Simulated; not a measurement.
**Ta2SiOF2: geometry relaxation (part 1 of 3)**

- system: Ta2SiOF2 (P-4m2, 6 atoms in the cell)
- method: DFT PBE, scalar-relativistic, plane waves, PAW, spin-polarised

The structure was made by a generator, so it may or may not be a known phase.

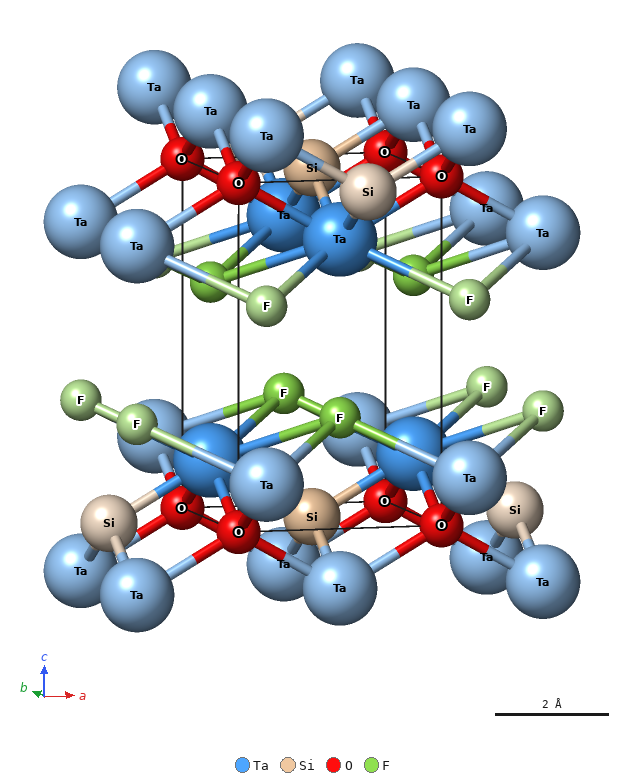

Fig. 1: The input geometry (ball-and-stick view of the cell of the calculation, seen slightly off an axis; neighbours outside the cell are drawn fainter).

### Results in brief

```csv
quantity,value
outcome,converged
space group (tolerance 0.01 Å),P-4m2 (115) → P4/mmm (123)
electrons treated,50
free energy,−22684.0668 eV
Fermi energy,10.692 eV
gap on the k-point mesh,none (metallic)
net moment of the cell,0.00 μB
integrated absolute moment,0.00 μB
pressure,0.00 GPa
final volume,92.89 Å³
largest force (length of the vector) at the end,0.002 eV/Å
final cell,"a = 4.735 Å, b = 4.735 Å, c = 4.143 Å, α = 90.00°, β = 90.00°, γ = 90.00°"
hardware,"1 thread of AMD EPYC (Zen 3), 189 GiB of memory available, shared host"
wall time,21 min
peak memory,0.66 GiB
```

The electronic state found may not be the lowest one. Notes on the run: some starting moments were not kept. Spin–orbit coupling is left out, which matters for Ta.

### The input
```yaml
crystal:
  lattice:
    - [3.73853448, 0.0, 0.0]
    - [0.0, 3.73853448, 0.0]
    - [0.0, 0.0, 6.23953605]
  atoms:
    - { symbol: Ta, position: [0.5, 0.0, 0.82912898], spin: 1.0 }
    - { symbol: Ta, position: [0.0, 0.5, 0.17087102], spin: 1.0 }
    - { symbol: Si, position: [0.5, 0.5, 0.0] }
    - { symbol: O, position: [0.0, 0.0, 0.0] }
    - { symbol: F, position: [0.5, 0.0, 0.31820899] }
    - { symbol: F, position: [0.0, 0.5, 0.68179101] }
basis:
  ecutwfc: 420
kpoints:
  mp_grid: { grid: [6, 6, 4] }
hamiltonian:
  xc: pbe
scf:
  occupations: { method: gaussian, width: 0.1 }
  lower_state_search: "off"
output:
  forces: true
  stress: true
  eigenvalues: true
  populations: true
magnetization:
  spin_polarized: true
relax:
  adjacent_minimum: "off"
  f_tol: 0.04
  max_steps: 70
  cell: { stress_tol: 0.4 }
```

Run as:
```bash
dft run input.yaml --threads 1 --pin off --max-ram 2560MiB --backend cpu --events-out ev --progress --plain --runs-dir out
```

### Log
```
Engine: dft, x86_64-unknown-linux-gnu
Pseudopotentials: kind: paw
Pseudopotential: Ta, paw, valence charge 13, recommended cutoff 420 eV (normal), Ta.paw
Pseudopotential: Si, paw, valence charge 4, recommended cutoff 420 eV (normal), Si.paw
Pseudopotential: O, paw, valence charge 6, recommended cutoff 420 eV (normal), O.paw
Pseudopotential: F, paw, valence charge 7, recommended cutoff 420 eV (normal), F.paw
Functional definition: PBE
  parameter kappa = 0.804
  parameter beta = 0.06672455060314922
  exchange = pbe_x(kappa = kappa, mu = beta*pi^2/3)
  correlation = pbe_c(beta = beta)
Crystal: 6 atoms, lattice volume = 87.208 Å³
Basis set: ecut = 420 eV, 1709 PW (Γ), exchange–correlation on 50×50×90 points (8 copies of the dense FFT grid, shifted against one another)
Bands: 32, of which v1, the nominal top of the filled ones, is band 25 counted from 1 (24 counted from 0)
Symmetry: 8 space group operations
Space group: P-4m2 (ITA 115), of the structure as read, at distance tolerance 4.4e-5 Å
Magnetic group: BNS 115.283 (UNI 943), of the structure as read, at distance tolerance 4.4e-5 Å
k-points: 30 of 144 (time reversal used)
Non-local potential: Ta, projectors of the file, l = 0: 3, l = 1: 2, l = 2: 2, l = 3: 1
Non-local potential: Si, projectors of the file, l = 0: 2, l = 1: 2, l = 2: 2
Non-local potential: O, projectors of the file, l = 0: 2, l = 1: 2, l = 2: 1
Non-local potential: F, projectors of the file, l = 0: 2, l = 1: 2, l = 2: 1
PAW form: soft (Blöchl's): semilocal exchange-correlation on the pseudo side does not see the compensation charge
PAW one-centre angular grid: Ta, 590 points (default); XC on 64 Gauss nodes
PAW one-centre angular grid: Si, 110 points (default); XC on 64 Gauss nodes
PAW one-centre angular grid: O, 110 points (default); XC on 64 Gauss nodes
PAW one-centre angular grid: F, 110 points (default); XC on 64 Gauss nodes
Initial density: superposition of atomic densities (chi_scale 0.1, normalization cell, long waves kept (reshape's long-wave potential 0.55 eV rms))
Starting moments: Σ|m| = 2 μB on 2 of 6 sites
Initial wavefunctions: pseudopotential atomic-orbital guess
Functional: x = pbe(κ = 0.804, μ = 0.2195149727645171), c = pbe(β = 0.06672455060314922)
SCF iter   1: F=—  HF=-22724.568286 eV  |F-HF|=—  |Δ(HF+E_count)|=         —  Δρ=3.26e-1 (↑3.11e-1 ↓3.26e-1)  dr2=6.11e2  dr2_m=4.46e-1  M=0.655 μB ∫|m|=0.708 μB  β_m=0.30  ethr=3.10e-3  ⟨swp⟩=7.6  Hψ=10413  notcnv=0
preconditioner: auto → Kerker (q_TF=auto, 2.487 Å⁻¹)  [metal: Δε(μ)=0.007 eV  Ē_g=9.552 eV  σ=0.100 eV  W_gap=0.04  n_scr=20 (ndim 8)  ℏωp=23.2 eV  f_vac=0.028  D(μ)=5.37/eV (n_scr^D=46)]
spin=Collinear: Kerker preconditioning applied to the charge; magnetization (m = ρ↑ − ρ↓) channel mixes plain (no charge-response kernel on spin).
SCF iter   2: F=—  HF=-22687.009295 eV  |F-HF|=—  |Δ(HF+E_count)|=    3.76e1  Δρ=1.14e-1 (↑1.14e-1 ↓1.10e-1)  dr2=3.72e1  dr2_m=2.08e-1  M=0.879 μB ∫|m|=0.885 μB  β_m=0.30  ethr=3.10e-3  ⟨swp⟩=4.6  Hψ=6430  notcnv=0  defer=102
SCF iter   3: F=—  HF=-22681.006831 eV  |F-HF|=—  |Δ(HF+E_count)|=    6.00e0  Δρ=5.97e-2 (↑5.97e-2 ↓5.63e-2)  dr2=1.70e1  dr2_m=9.65e-2  M=1.037 μB ∫|m|=1.041 μB  β_m=0.30  ethr=3.10e-3  ⟨swp⟩=3.3  Hψ=4457  notcnv=0  defer=92
SCF iter   4: F=—  HF=-22678.638736 eV  |F-HF|=—  |Δ(HF+E_count)|=    2.37e0  Δρ=6.78e-2 (↑6.59e-2 ↓6.78e-2)  dr2=1.83e1  dr2_m=5.53e-2  M=0.793 μB ∫|m|=0.834 μB  β_m=0.30  ethr=3.10e-3  ⟨swp⟩=4.8  Hψ=5423  notcnv=0  defer=87
SCF iter   5: F=—  HF=-22676.091640 eV  |F-HF|=—  |Δ(HF+E_count)|=    2.55e0  Δρ=1.62e-2 (↑1.57e-2 ↓1.62e-2)  dr2=1.45e0  dr2_m=2.94e-2  M=0.850 μB ∫|m|=0.868 μB  β_m=0.30  ethr=3.10e-3  ⟨swp⟩=4.2  Hψ=4453  notcnv=0  defer=87
SCF iter   6: F=—  HF=-22675.933198 eV  |F-HF|=—  |Δ(HF+E_count)|=   1.58e-1  Δρ=1.20e-2 (↑1.15e-2 ↓1.20e-2)  dr2=9.74e-1  dr2_m=1.57e-2  M=0.851 μB ∫|m|=0.869 μB  β_m=0.30  ethr=2.90e-3  ⟨swp⟩=2.3  Hψ=2669  notcnv=0  defer=75
SCF iter   7: F=—  HF=-22675.715172 eV  |F-HF|=—  |Δ(HF+E_count)|=   2.18e-1  Δρ=6.44e-3 (↑6.44e-3 ↓6.36e-3)  dr2=1.95e-1  dr2_m=9.35e-3  M=0.843 μB ∫|m|=0.858 μB  β_m=0.30  ethr=1.95e-3  ⟨swp⟩=3.1  Hψ=3022  notcnv=0  defer=75
Mixer restart at iter 7: flushing history
spin-set hold released at iteration 7 (site moments contracting): the magnetisation degrees of freedom join the quasi-Newton model from the next iteration; the mixer history was flushed
SCF iter   8: F=—  HF=-22675.703117 eV  |F-HF|=—  |Δ(HF+E_count)|=   1.21e-2  Δρ=4.28e-3 (↑4.22e-3 ↓4.28e-3)  dr2=1.12e-1  dr2_m=5.14e-3  M=0.861 μB ∫|m|=0.875 μB  β_m=0.57  ethr=3.90e-4  ⟨swp⟩=1.5  Hψ=2440  notcnv=0  defer=70
SCF iter   9: F=—  HF=-22675.702809 eV  |F-HF|=—  |Δ(HF+E_count)|=   3.08e-4  Δρ=2.27e-3 (↑2.18e-3 ↓2.27e-3)  dr2=4.42e-2  dr2_m=1.20e-3  M=0.942 μB ∫|m|=0.954 μB  β_m=0.62  ethr=2.24e-4  ⟨swp⟩=1.9  Hψ=2110  notcnv=0  defer=70
SCF iter  10: F=—  HF=-22675.707713 eV  |F-HF|=—  |Δ(HF+E_count)|=   4.90e-3  Δρ=2.25e-3 (↑2.25e-3 ↓1.68e-3)  dr2=9.03e-3  dr2_m=2.45e-3  M=1.084 μB ∫|m|=1.095 μB  β_m=0.79  ethr=8.83e-5  ⟨swp⟩=2.4  Hψ=2557  notcnv=0  defer=70
SCF iter  11: F=—  HF=-22675.720241 eV  |F-HF|=—  |Δ(HF+E_count)|=   1.25e-2  Δρ=1.92e-3 (↑1.92e-3 ↓1.54e-3)  dr2=8.91e-4  dr2_m=2.21e-3  M=1.389 μB ∫|m|=1.403 μB  β_m=0.90  ethr=1.81e-5  ⟨swp⟩=2.4  Hψ=3354  notcnv=0  defer=70
SCF iter  12: F=—  HF=-22675.726150 eV  |F-HF|=—  |Δ(HF+E_count)|=   5.91e-3  Δρ=1.20e-3 (↑1.17e-3 ↓1.20e-3)  dr2=1.06e-3  dr2_m=8.01e-4  M=1.538 μB ∫|m|=1.558 μB  β_m=0.95  ethr=1.78e-6  ⟨swp⟩=2.5  Hψ=3713  notcnv=0  defer=69
SCF iter  13: F=—  HF=-22675.728563 eV  |F-HF|=—  |Δ(HF+E_count)|=   2.41e-3  Δρ=8.16e-4 (↑8.16e-4 ↓6.39e-4)  dr2=1.17e-3  dr2_m=9.07e-5  M=1.652 μB ∫|m|=1.683 μB  β_m=0.82  ethr=1.78e-6  ⟨swp⟩=2.9  Hψ=3813  notcnv=0  defer=69
SCF iter  14: F=—  HF=-22675.728445 eV  |F-HF|=—  |Δ(HF+E_count)|=   1.19e-4  Δρ=1.99e-4 (↑1.99e-4 ↓1.48e-4)  dr2=2.99e-5  dr2_m=1.80e-5  M=1.651 μB ∫|m|=1.681 μB  β_m=0.91  ethr=1.78e-6  ⟨swp⟩=2.1  Hψ=2892  notcnv=0  defer=67
SCF iter  15: F=—  HF=-22675.728484 eV  |F-HF|=—  |Δ(HF+E_count)|=   3.94e-5  Δρ=6.10e-5 (↑6.10e-5 ↓5.17e-5)  dr2=1.91e-6  dr2_m=2.24e-6  M=1.647 μB ∫|m|=1.678 μB  β_m=0.95  ethr=5.98e-8  ⟨swp⟩=2.1  Hψ=3192  notcnv=0  defer=67
SCF iter  16: F=—  HF=-22675.728486 eV  |F-HF|=—  |Δ(HF+E_count)|=   1.67e-6  Δρ=5.47e-5 (↑5.47e-5 ↓5.04e-5)  dr2=5.27e-7  dr2_m=2.08e-6  M=1.653 μB ∫|m|=1.685 μB  β_m=0.93  ethr=3.83e-9  ⟨swp⟩=3.2  Hψ=3989  notcnv=0  defer=68
iter 17 did not close the SCF: its close was put off for a magnetic moment that had not settled (scf_convergence_deferred on its scf_iter line)
SCF iter  17: F=-22675.728490 eV  HF=-22675.728490 eV  |F-HF|=1.36e-8  |Δ(HF+E_count)|=   4.06e-6  Δρ=5.66e-6 (↑5.66e-6 ↓4.90e-6)  dr2=3.91e-8  dr2_m=1.28e-8  M=1.650 μB ∫|m|=1.681 μB  β_m=0.91  ethr=2.00e-10  ⟨swp⟩=10.4  Hψ=11557  notcnv=0
iter 18 did not close the SCF: its close was put off for a magnetic moment that had not settled (scf_convergence_deferred on its scf_iter line)
SCF iter  18: F=-22675.728490 eV  HF=-22675.728490 eV  |F-HF|=1.42e-8  |Δ(HF+E_count)|=   1.49e-8  Δρ=3.98e-6 (↑3.98e-6 ↓3.96e-6)  dr2=5.25e-9  dr2_m=1.17e-8  M=1.650 μB ∫|m|=1.681 μB  β_m=0.96  ethr=7.82e-11  ⟨swp⟩=2.0  Hψ=6452  notcnv=0
SCF iter  19: F=-22675.728490 eV  HF=-22675.728490 eV  |F-HF|=2.87e-10  |Δ(HF+E_count)|=   2.47e-8  Δρ=4.62e-7 (↑4.62e-7 ↓3.99e-7)  dr2=8.55e-10  dr2_m=7.17e-12  M=1.650 μB ∫|m|=1.681 μB  ethr=1.05e-11  ⟨swp⟩=2.0  Hψ=6030  notcnv=0
SCF 1 converged in 19 iterations: F = -22675.728490 eV  dr2 = 8.55e-10
  greatest PAW one-centre occupation: 0.999 electrons in one spin orbital (limit 2), on the Ta atom at site 1 (counted from 0), in its partial waves of l = 0
relax step   1: F+E_penalty+E_count = -22675.72849008 eV  Δ(F+E_penalty+E_count) = +0.000e0 eV  max|allowed force component| = 4.828e0 eV/Å  Δτ_max = 0.0000 Å  P = +30.311 GPa  Ω = 87.208 Å³  (19 SCF iters, dr2 threshold 1.00e-7 eV, accepted)
Crystal: 6 atoms, lattice volume = 95.578 Å³
Basis set: ecut = 420 eV, 1861 PW (Γ), exchange–correlation on 50×50×90 points (8 copies of the dense FFT grid, shifted against one another)
Initial density: handed on by an earlier stage of this run
Starting moments: Σ|m| = 2 μB on 2 of 6 sites; this step starts from the density that it was given
Initial wavefunctions: those handed on with the density
iter 1 solved again at ethr=2.85e-3 eV; its pass at ethr=3.10e-3 eV (dr2=1.43e0 eV) is discarded
SCF iter   1: F=—  HF=-22678.392393 eV  |F-HF|=—  |Δ(HF+E_count)|=         —  Δρ=2.19e-2 (↑2.03e-2 ↓2.19e-2)  dr2=1.43e0  dr2_m=5.30e-2  M=1.903 μB ∫|m|=1.937 μB  β_m=0.30  ethr=2.85e-3  ⟨swp⟩=1.0  Hψ=10508  notcnv=0
preconditioner: auto → Kerker (q_TF=auto, 2.449 Å⁻¹)  [metal: Δε(μ)=0.028 eV  Ē_g=6.965 eV  σ=0.100 eV  W_gap=0.16  n_scr=20 (ndim 8)  ℏωp=20.8 eV  f_vac=0.041  D(μ)=4.19/eV (n_scr^D=36)]
spin=Collinear: Kerker preconditioning applied to the charge; magnetization (m = ρ↑ − ρ↓) channel mixes plain (no charge-response kernel on spin).
SCF iter   2: F=—  HF=-22678.196753 eV  |F-HF|=—  |Δ(HF+E_count)|=   1.96e-1  Δρ=1.54e-2 (↑1.42e-2 ↓1.54e-2)  dr2=7.74e-1  dr2_m=2.99e-2  M=1.934 μB ∫|m|=1.974 μB  β_m=0.65  ethr=2.85e-3  ⟨swp⟩=1.0  Hψ=1920  notcnv=0
SCF iter   3: F=—  HF=-22677.978224 eV  |F-HF|=—  |Δ(HF+E_count)|=   2.19e-1  Δρ=3.85e-3 (↑3.85e-3 ↓3.51e-3)  dr2=7.00e-2  dr2_m=7.37e-4  M=1.978 μB ∫|m|=2.049 μB  β_m=0.61  ethr=1.55e-3  ⟨swp⟩=2.5  Hψ=3267  notcnv=0  defer=5
SCF iter   4: F=—  HF=-22677.967303 eV  |F-HF|=—  |Δ(HF+E_count)|=   1.09e-2  Δρ=1.79e-3 (↑1.64e-3 ↓1.79e-3)  dr2=1.06e-2  dr2_m=2.72e-4  M=1.980 μB ∫|m|=2.055 μB  β_m=0.81  ethr=1.40e-4  ⟨swp⟩=2.2  Hψ=3206  notcnv=0  defer=35
SCF iter   5: F=—  HF=-22677.966119 eV  |F-HF|=—  |Δ(HF+E_count)|=   1.18e-3  Δρ=4.70e-4 (↑4.70e-4 ↓4.15e-4)  dr2=8.19e-4  dr2_m=2.37e-5  M=1.981 μB ∫|m|=2.062 μB  β_m=0.90  ethr=2.12e-5  ⟨swp⟩=2.0  Hψ=2713  notcnv=0  defer=35
SCF iter   6: F=—  HF=-22677.966298 eV  |F-HF|=—  |Δ(HF+E_count)|=   1.80e-4  Δρ=3.74e-4 (↑3.74e-4 ↓3.25e-4)  dr2=3.77e-4  dr2_m=2.40e-6  M=1.982 μB ∫|m|=2.063 μB  β_m=0.81  ethr=1.64e-6  ⟨swp⟩=2.0  Hψ=2883  notcnv=0  defer=35
SCF iter   7: F=—  HF=-22677.966295 eV  |F-HF|=—  |Δ(HF+E_count)|=   3.58e-6  Δρ=1.49e-4 (↑1.42e-4 ↓1.49e-4)  dr2=8.15e-5  dr2_m=9.22e-7  M=1.982 μB ∫|m|=2.063 μB  β_m=0.78  ethr=7.55e-7  ⟨swp⟩=2.0  Hψ=2853  notcnv=0  defer=35
SCF iter   8: F=—  HF=-22677.966297 eV  |F-HF|=—  |Δ(HF+E_count)|=   1.89e-6  Δρ=3.91e-5 (↑3.80e-5 ↓3.91e-5)  dr2=1.51e-5  dr2_m=1.14e-7  M=1.982 μB ∫|m|=2.063 μB  β_m=0.89  ethr=1.63e-7  ⟨swp⟩=2.0  Hψ=2392  notcnv=0  defer=35
SCF iter   9: F=—  HF=-22677.966300 eV  |F-HF|=—  |Δ(HF+E_count)|=   3.53e-6  Δρ=1.28e-5 (↑1.28e-5 ↓1.22e-5)  dr2=1.66e-6  dr2_m=5.27e-9  M=1.982 μB ∫|m|=2.063 μB  β_m=0.95  ethr=3.01e-8  ⟨swp⟩=2.0  Hψ=2575  notcnv=0  defer=35
iter 10 did not close the SCF: its close was put off until two iterations running show no level that it waits for move by more than its bar (scf_convergence_deferred on its scf_iter line)
SCF iter  10: F=-22677.966301 eV  HF=-22677.966301 eV  |F-HF|=7.95e-9  |Δ(HF+E_count)|=   4.31e-7  Δρ=4.15e-6 (↑4.15e-6 ↓3.14e-6)  dr2=1.01e-7  dr2_m=2.64e-9  M=1.982 μB ∫|m|=2.063 μB  β_m=0.97  ethr=1.20e-9  ⟨swp⟩=8.0  Hψ=7675  notcnv=0
iter 11 did not close the SCF: its close was put off until two iterations running show no level that it waits for move by more than its bar (scf_convergence_deferred on its scf_iter line)
SCF iter  11: F=-22677.966301 eV  HF=-22677.966301 eV  |F-HF|=3.31e-9  |Δ(HF+E_count)|=   3.41e-8  Δρ=1.34e-6 (↑1.34e-6 ↓9.98e-7)  dr2=5.11e-9  dr2_m=2.38e-10  M=1.982 μB ∫|m|=2.063 μB  β_m=0.99  ethr=2.02e-10  ⟨swp⟩=2.0  Hψ=5260  notcnv=0
SCF iter  12: F=-22677.966301 eV  HF=-22677.966301 eV  |F-HF|=3.09e-10  |Δ(HF+E_count)|=   5.26e-9  Δρ=4.82e-7 (↑4.39e-7 ↓4.82e-7)  dr2=6.01e-10  dr2_m=4.70e-12  M=1.982 μB ∫|m|=2.063 μB  ethr=1.02e-11  ⟨swp⟩=1.0  Hψ=4889  notcnv=0
SCF 2 converged in 12 iterations: F = -22677.966301 eV  dr2 = 6.01e-10
```
